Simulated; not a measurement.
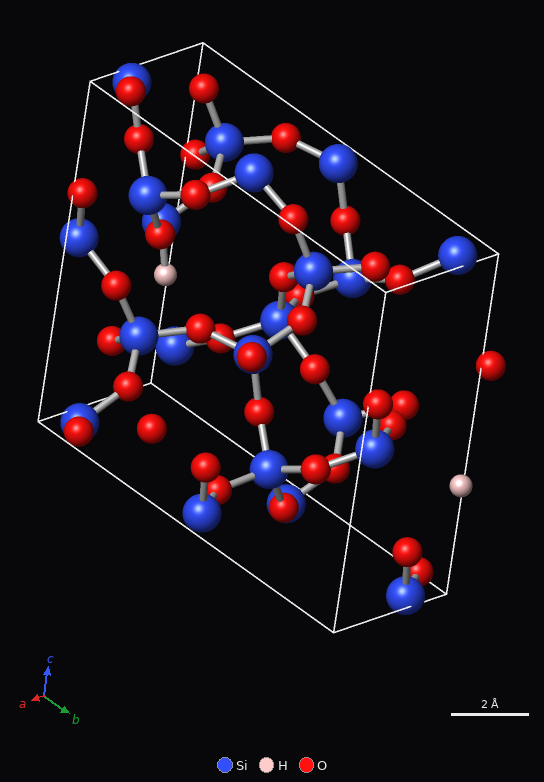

**Figure 1.** The structure (ball-and-stick view of the cell of the calculation, seen slightly off an axis). An atom can appear more than once, as a periodic image.

**Run report: Si16HO31, single-point calculation (part 1 of 2)**

Si16HO31 (defect cell, 48 atoms in the cell), computed with DFT PBE, scalar-relativistic, plane waves, PAW, spin-polarised.

The structure derives from an entry of the Crystallography Open Database.

The input
```yaml
crystal:
  lattice:
    - [-4.9329, 4.9329, 6.4645]
    - [4.9329, -4.9329, 6.4645]
    - [4.9329, 4.9329, -6.4645]
  atoms:
    - { symbol: Si, position: [0.6577671621, 0.155758339, 0.3091494574] }
    - { symbol: Si, position: [0.1623725215, 0.6550820293, 0.3213235815] }
    - { symbol: Si, position: [0.1634989315, 0.1650260972, 0.8279542106] }
    - { symbol: Si, position: [0.6556680974, 0.6571280498, 0.8104898294] }
    - { symbol: Si, position: [0.7834584955, 0.4721282025, -0.0006383319] }
    - { symbol: Si, position: [0.2803231486, 0.9675352531, 0.0072241756] }
    - { symbol: Si, position: [0.2795412179, 0.4547565874, 0.4984189402] }
    - { symbol: Si, position: [0.7876724418, 0.9703129377, 0.4978216743] }
    - { symbol: Si, position: [0.0634762418, 0.0764545053, 0.1633755967], spin: 0.09 }
    - { symbol: Si, position: [0.591513336, 0.5941806972, 0.1813918782] }
    - { symbol: Si, position: [0.5923403226, 0.0968788144, 0.678578604] }
    - { symbol: Si, position: [0.0927085726, 0.5967023454, 0.6878926882] }
    - { symbol: Si, position: [0.7086989808, 0.032875721, -0.0156122431] }
    - { symbol: Si, position: [0.2173731608, 0.5399588439, 0.0048382742] }
    - { symbol: Si, position: [0.2279952959, 0.0312269748, 0.5184826121], spin: 0.03 }
    - { symbol: Si, position: [0.716506097, 0.5316740022, 0.4949567997] }
    - { symbol: H, position: [0.0897495438, 0.0231280143, 0.3429765821], spin: 0.02 }
    - { symbol: O, position: [0.5823618069, 0.5339549063, 0.3123330877] }
    - { symbol: O, position: [0.5703953917, 0.0359741505, 0.8041426697] }
    - { symbol: O, position: [0.0819804851, 0.5439547053, 0.8239524196] }
    - { symbol: O, position: [0.6604658016, 0.3408251142, 0.4461338907] }
    - { symbol: O, position: [0.1805229225, 0.8413393348, 0.476949193], spin: 0.02 }
    - { symbol: O, position: [0.1580448962, 0.3487432107, 0.9545810489] }
    - { symbol: O, position: [0.6534986713, 0.8427987643, 0.9388693319] }
    - { symbol: O, position: [0.4683428536, 0.0142054155, 0.1853896503] }
    - { symbol: O, position: [0.9666367236, 0.5220399027, 0.1851207046] }
    - { symbol: O, position: [0.9728958783, 0.0198431814, 0.6805566002] }
    - { symbol: O, position: [0.4686886954, 0.5092471829, 0.6802527316] }
    - { symbol: O, position: [0.6381798281, 0.459943749, 0.042848626] }
    - { symbol: O, position: [0.1340437585, 0.9478884383, 0.0485005194], spin: 0.03 }
    - { symbol: O, position: [0.1437246386, 0.4594417894, 0.5574456376] }
    - { symbol: O, position: [0.6459434347, 0.9645785945, 0.5472935679] }
    - { symbol: O, position: [0.7973211355, 0.1088194399, 0.4441216313] }
    - { symbol: O, position: [0.2887333966, 0.5878313287, 0.4380574656] }
    - { symbol: O, position: [0.2892678824, 0.1186576664, 0.971932987] }
    - { symbol: O, position: [0.7941796575, 0.6169336685, 0.9544711548] }
    - { symbol: O, position: [0.7104995654, 0.1641160391, 0.171994726] }
    - { symbol: O, position: [0.2188458714, 0.6731316771, 0.1910853777] }
    - { symbol: O, position: [0.2401204209, 0.1743246225, 0.7093561382], spin: 0.02 }
    - { symbol: O, position: [0.712605281, 0.6644660197, 0.6766155622] }
    - { symbol: O, position: [0.8933292138, 0.0940362896, 0.0168493272], spin: 0.07 }
    - { symbol: O, position: [0.4068771281, 0.5958803428, 0.0497078258] }
    - { symbol: O, position: [0.4058947689, 0.0912320032, 0.5396746752], spin: 0.01 }
    - { symbol: O, position: [0.9079708747, 0.5914460862, 0.546204085] }
    - { symbol: O, position: [0.2206792937, 0.2632660403, 0.3196017943], spin: 0.03 }
    - { symbol: O, position: [0.7369381305, 0.7834023702, 0.3160021946] }
    - { symbol: O, position: [0.7348368078, 0.2880106171, 0.8149711441] }
    - { symbol: O, position: [0.2337940901, 0.7876088779, 0.8187869394] }
magnetization:
  spin_polarized: true
basis:
  ecutwfc: 420
  fft_grid_basis: typed
kpoints:
  mp_grid: { grid: [2, 2, 2] }
hamiltonian:
  xc: pbe
  pseudopotentials: { kind: paw }
scf:
  occupations: { method: gaussian, width: 0.05 }
  n_extra_bands: 18
output:
  forces: true
  stress: false
  eigenvalues: true
  bader: false
  write_density: false
  volumetric_format: npy
  populations: true
  band_densities:
    - { e_range: [-1.19, -0.58] }
    - { e_range: [0.58, 1.19] }
    - { e_range: [-0.74, -0.56] }
    - { e_range: [0.56, 0.77] }
  dos:
    e_range: [-30, 8]
    de: 0.02
    method: { smearing: { sigma: 0.03, scheme: gaussian } }
    projected: { site_lists: { H: [H], O: [O], Si: [Si] } }
checkpoint:
  read: start.run
  write: ck
  compress: false
  write_wavefunctions: false
  write_every: 100000
```

Hardware: 4 threads of Arm Neoverse N1, 98 GiB of memory available, shared host.

Launched with:
```bash
dft run input.yaml --threads 4 --pin off --max-ram 10240MiB --backend cpu --events-out ev --progress --plain --runs-dir out
```

The program's output
```
Warning: the band count 144 (scf.n_extra_bands) hosts the net moment |M| = 0.3200 μB (N_el = 251) but caps the reachable moment at 2·n_bands − N_el = 37.0000 μB, below the 174 bands that the automatic rule leaves for it — a moment growing past the seed, or the majority channel's smearing tail, pins there with fewer empty majority states than that count leaves; raise or omit scf.n_extra_bands unless the cap is intended
Warning: checkpoint.read: spin seed differs: saved 56e431c7899a…, current e5ef18f9cb07…; the loaded state replaces the seed-built initial guess (but the starting_ns of a DFT+U solve that opens without the state's occupation matrices), so the run may converge into the producing seed's basin, or, where the symmetry group that follows from this deck's starting moments and starting_ns does not hold the saved magnetisation, lose that magnetisation at its first build. Where atoms have moved since the state was saved, this difference can also decide whether moments are moved with them. A self-consistent run of this deck without the state starts from its starting moments and, under a DFT+U term, its starting_ns
scf.n_extra_bands = 18 over 126 filled bands (N_el = 251.0): the run solves 144 bands
Engine: dft, aarch64-unknown-linux-gnu
Pseudopotentials: kind: paw
Pseudopotential: Si, paw, valence charge 4, recommended cutoff 420 eV (normal), Si.paw
Pseudopotential: H, paw, valence charge 1, recommended cutoff 420 eV (normal), H.paw
Pseudopotential: O, paw, valence charge 6, recommended cutoff 420 eV (normal), O.paw
Functional definition: PBE
  parameter kappa = 0.804
  parameter beta = 0.06672455060314922
  exchange = pbe_x(kappa = kappa, mu = beta*pi^2/3)
  correlation = pbe_c(beta = beta)
Crystal: 48 atoms, lattice volume = 629.216 Å³
Basis set: ecut = 420 eV, 12345 PW (Γ), exchange–correlation on 128×128×128 points (8 copies of the dense FFT grid, shifted against one another)
Bands: 144, of which v1, the nominal top of the filled ones, is band 126 counted from 1 (125 counted from 0)
Symmetry: 1 space group operations
Space group: P1 (ITA 1), of the structure as read, at distance tolerance 8.6e-5 Å
Magnetic group: BNS 1.1 (UNI 1), of the structure as read, at distance tolerance 8.6e-5 Å
k-points: 8
Non-local potential: Si, projectors of the file, l = 0: 2, l = 1: 2, l = 2: 2
Non-local potential: H, projectors of the file, l = 0: 2, l = 1: 1
Non-local potential: O, projectors of the file, l = 0: 2, l = 1: 2, l = 2: 1
PAW form: soft (Blöchl's): semilocal exchange-correlation on the pseudo side does not see the compensation charge
PAW one-centre angular grid: Si, 110 points (default); XC on 64 Gauss nodes
PAW one-centre angular grid: H, 110 points (default); XC on 64 Gauss nodes
PAW one-centre angular grid: O, 110 points (default); XC on 64 Gauss nodes
Initial density: read from a saved state, or passed on in memory by an earlier SCF of this step, an earlier step, the calling program or the single point that the run made first
Stability of the state it starts from, as read at its close in the collinear treatment: not read negative (Ritz values of 1 − χ₀K, real part plus size of imaginary part, from 0.78 to 0.79, by its mixing steps under no symmetry); its run was given moments
Starting moments: Σ|m| = 0.32 μB on 9 of 48 sites; this step starts from the density that it was given
Initial wavefunctions: pseudopotential atomic-orbital guess
Functional: x = pbe(κ = 0.804, μ = 0.2195149727645171), c = pbe(β = 0.06672455060314922)
iter 1 solved again at ethr=3.92e-8 eV; its pass at ethr=3.10e-3 eV (dr2=9.85e-5 eV) is discarded
SCF iter   1: F=—  HF=-27828.799930 eV  |F-HF|=—  |Δ(HF+E_count)|=         —  Δρ=2.56e-7 (↑2.56e-7 ↓2.44e-7)  dr2=1.30e-9  dr2_m=9.73e-11  M=1.000 μB ∫|m|=1.055 μB  β_m=0.30  ethr=3.92e-8  ⟨swp⟩=4.2  Hψ=20724  notcnv=0
eigensolver tolerance schedule: the retry pair's looser diagonalisation over-reported the residual by 75922.80 of it (diagonalisation noise at 24.75 of the residual, at the tolerance the schedule requests for it); recorded, not acted on — ethr = c·dr2/N_el stays at c = 1.0e-1
preconditioner: auto → Resta (q_TF=auto, 2.341 Å⁻¹)  ε∞=3.4  [insulator: Δε(μ)=1.177 eV  Ē_g=15.190 eV  σ=0.050 eV  W_gap=1.00  n_scr=136 (ndim 8)  ℏωp=23.5 eV  f_vac=0.141  D(μ)=0.00/eV (n_scr^D=0)  ε∞_Penn≈3.4]
spin=Collinear: Resta preconditioning applied to the charge; magnetization (m = ρ↑ − ρ↓) channel mixes plain (no charge-response kernel on spin).
SCF iter   2: F=-27828.799930 eV  HF=-27828.799930 eV  |F-HF|=9.39e-10  |Δ(HF+E_count)|=   1.47e-8  Δρ=1.77e-7 (↑1.77e-7 ↓1.69e-7)  dr2=7.85e-10  dr2_m=5.94e-11  M=1.000 μB ∫|m|=1.055 μB  ethr=1.00e-12  ⟨swp⟩=11.7  Hψ=10515  notcnv=0
SCF 1 converged in 2 iterations: F = -27828.799930 eV  dr2 = 7.85e-10
  greatest PAW one-centre occupation: 0.870 electrons in one spin orbital (limit 2), on the O atom at site 40 (counted from 0), in its partial waves of l = 0
SCF converged after 2 iterations
Magnetization: 1.0000 μB (126.0000 up, 125.0000 down)
Absolute magnetization: 1.0579 μB (∫|ρ↑−ρ↓|, with the PAW one-centre terms)
Spin contamination: 0.0025 ħ² per cell (⟨S²⟩ above its minimum at these occupations)
Per-site moments (μB) at R_I (Å): [(3.1369097314622835e-5, 0.670177433748755), (0.00038267788749978736, 0.6684845091155494), (0.0005879583778003678, 0.6683524927900817), (-1.9514125463023275e-5, 0.6693122150021913), (6.0139189662218474e-5, 0.6698860920026697), (0.002899862951220534, 0.6701434374672053), (0.0005887444633671633, 0.6684633307445813), (2.4078313181410922e-5, 0.6695041994642756), (0.0925837614964269, 0.6783281223906804), (7.298078300478068e-6, 0.6696469808044208), (0.0008253229449378093, 0.6697653760513226), (7.955310537516198e-7, 0.6695908871258015), (-0.0005962134899615434, 0.6701006660505483), (3.991107714150326e-6, 0.6702685427658076), (0.030822996659570404, 0.633550455927063), (2.0641246274798465e-5, 0.66917954784814), (0.022285209342345166, 0.633550455927063), (7.368595555537244e-5, 0.6697978662361186), (0.001799556777406519, 0.6701006660505483), (-3.4826898001642607e-7, 0.6702685427658076), (9.918327354729052e-5, 0.670177433748755), (0.018516175902948816, 0.6719389881455357), (0.0005528075619422614, 0.6693887723193443), (0.00429910853337154, 0.6710238374862194), (0.0005154491043920152, 0.6715905441031472), (0.00014262546008382494, 0.6698860920026697), (0.0002785036389659446, 0.6695041994642756), (0.0005753205674630162, 0.6714552730475382), (0.00011494648456180532, 0.6696469808044208), (0.027260053156205586, 0.6724491439084346), (0.00022004563670444512, 0.6695908871258015), (0.0005936754609992224, 0.6697653760513226), (0.00017972055766557116, 0.6716496038089458), (0.0020662710817284775, 0.6684845091155494), (0.0020075937009134616, 0.6683524927900817), (0.0008493166962450424, 0.671534072201028), (0.0011898340350881866, 0.6718468520935826), (1.3136354897524143e-5, 0.6706849348956013), (0.017334902276763247, 0.6718902900351668), (0.00046724378715290265, 0.66917954784814), (0.07375153919501856, 0.6771819191822547), (4.7018623423211664e-5, 0.6706726259088516), (0.007710151519930974, 0.6712549483496226), (8.688595437160971e-6, 0.6705217088603151), (0.02602311792009343, 0.6684633307445813), (9.896742014469313e-5, 0.6704319159269783), (0.0011335945770220546, 0.6709745452712086), (0.001894211741537638, 0.6708188732715018)]
Free energy (F): -27828.799930 eV
Harris-Foulkes:  -27828.799930 eV  (|F-HF|=9.39e-10)
Internal energy: -27828.799930 eV  (E = F + TS)
E sigma→0 (E₀):  -27828.799930 eV
Fermi energy:    6.164160 eV
--- Per-component energies (eV) ---
  E_band       = -1172.225928
  E_kinetic    = 6264.335118
  E_local      = -16021.124921  (includes V_loc(G=0)·N_el)
  E_nonlocal   = 1876.260593
  E_hartree    = 5801.500465
  E_xc         = -3203.093203
  E_vxc        = -3710.309051  (∫ρ·V_xc dr)
  E_paw        = -13137.012188  (= ΣΔE_a)
  E_vpaw       = -1184.466687  (= ΣTr[D̂ρ^β])
  E_aug_tail   = 0.078767  (compensation charges beyond the density's cutoff)
  E_ewald      = -9409.744561
  E_smearing   = -0.000000  (= −TS)
  E_closure    = 0.000000  (closes the sum)
  Σ components = -27828.799930   (vs F -27828.799930, Δ=0.00e0)
```

Run time: the run behind this (48 atoms in its input, 2 SCF iterations) took 73 s on 4 threads of Arm Neoverse N1. The machine was shared, and the program was a development build.
